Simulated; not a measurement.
# Single-point calculation, with input and output: Si2H4O

System: Si2H4O.
Method: RKS wB97M-V/def2-TZVPP.

The geometry comes from this level: PBE0-D4/def2-TZVP.

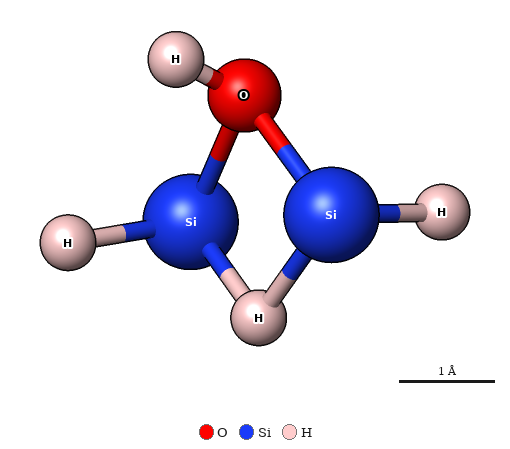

Fig. 1: The structure (ball-and-stick view, seen at a tilt). Bond lengths as drawn: H–O 0.96 Å, H–Si 1.52 to 1.71 Å and O–Si 1.85 to 1.87 Å.

## Results in brief

| quantity | value |
| --- | --- |
| outcome | converged |
| total energy | −17865.7171 eV |
| SCF solution under orbital rotations | stable |
| hardware | 2 threads of Arm Neoverse V1, 23 GiB of memory available, shared host |
| wall time | 9 s (CPU time 17 s) |
| peak memory | 0.44 GiB |

## The input
```yaml
crystal:
  periodic: [false, false, false]
  atoms:
    - {symbol: O, position_ang: [-0.406176, 0.903294, -0.199160]}
    - {symbol: Si, position_ang: [-0.484600, -0.764504, -1.039889]}
    - {symbol: Si, position_ang: [0.935628, 0.297060, 0.927543]}
    - {symbol: H, position_ang: [-1.580301, -1.243090, -0.081826]}
    - {symbol: H, position_ang: [-1.200315, 1.108061, 0.305176]}
    - {symbol: H, position_ang: [1.977042, 0.519711, -0.154823]}
    - {symbol: H, position_ang: [0.586847, -1.178135, 0.224749]}
basis:
  gaussian: {orbitals: def2-TZVPP}
hamiltonian: {xc: {name: wB97M-V}}
```

Launch command:
```bash
dft run in.yaml --threads 2 --pin off --events-out ev --progress --plain --max-ram 4352MiB
```

## What the program printed
```
Functional definition: wB97M-V
  name "wB97M-V"
  cite "Mardirossian & Head-Gordon, J. Chem. Phys. 144, 214110 (2016) doi:10.1063/1.4952647"
  cite "Becke, J. Chem. Phys. 107, 8554 (1997) doi:10.1063/1.475007"
  cite "Vydrov & Van Voorhis, J. Chem. Phys. 133, 244103 (2010) doi:10.1063/1.3521275"
  # Of w^i u^j: cxij and so on, Table III.
  parameter omega = 0.3/bohr
  parameter cx = 0.15
  parameter cx01 = 1.007
  parameter cx10 = 0.259
  parameter css00 = 0.443
  parameter css04 = -1.437
  parameter css10 = -4.535
  parameter css20 = -3.390
  parameter css43 = 4.278
  parameter cos00 = 1.000
  parameter cos10 = 1.358
  parameter cos20 = 2.924
  parameter cos21 = -8.812
  parameter cos60 = -1.390
  parameter cos61 = 9.142
  parameter b = 6.0
  parameter c = 0.01
  gx(w, u) = 1 - cx + cx01*u + cx10*w
  gss(w, u) = css00 + css04*u^4 + css10*w + css20*w^2 + css43*w^4*u^3
  gos(w, u) = cos00 + cos10*w + (cos20 + cos21*u)*w^2 + (cos60 + cos61*u)*w^6
  exchange = spin_sum(e_x_unif_sr(omega)*gx(b97_w, b97_u_x)) + cx*exact_x_sr(omega) + exact_x_lr(omega)
  correlation = spin_sum(e_c_pw_mod_same_spin*gss(b97_w, b97_u_same))
      + integral(e_c_pw_mod_opposite_spin*gos(b97_w_opposite, b97_u_opposite)) + vv10(b, c)
969 factors; their error is unknown
215 factors; integrals over basis functions are off by at most 1.4e-5 eV
mean field evaluation 1: about -17862.8318 eV, gradient 4.1e1 eV
mean field evaluation 2: about -17861.8285 eV, gradient 4.9e1 eV
mean field evaluation 4: about -17865.6996 eV, gradient 8.4e-1 eV
mean field evaluation 8: about -17865.7169 eV, gradient 2.2e-1 eV
mean field evaluation 16: about -17865.7171 eV, gradient 7.5e-5 eV
mean field -17865.71707241 eV, -656.5529925932 hartree, gradient 7.5e-5 eV, S^2 0.000000; 0 other end points of the search recorded, 0 dependent functions left out
reference -17865.71711611 eV, -656.5529941991 hartree; 20, 20 occupied and 151, 151 virtual orbitals, 969 factors
Total energy: -17865.71711611 eV, -656.5529941991 hartree
```
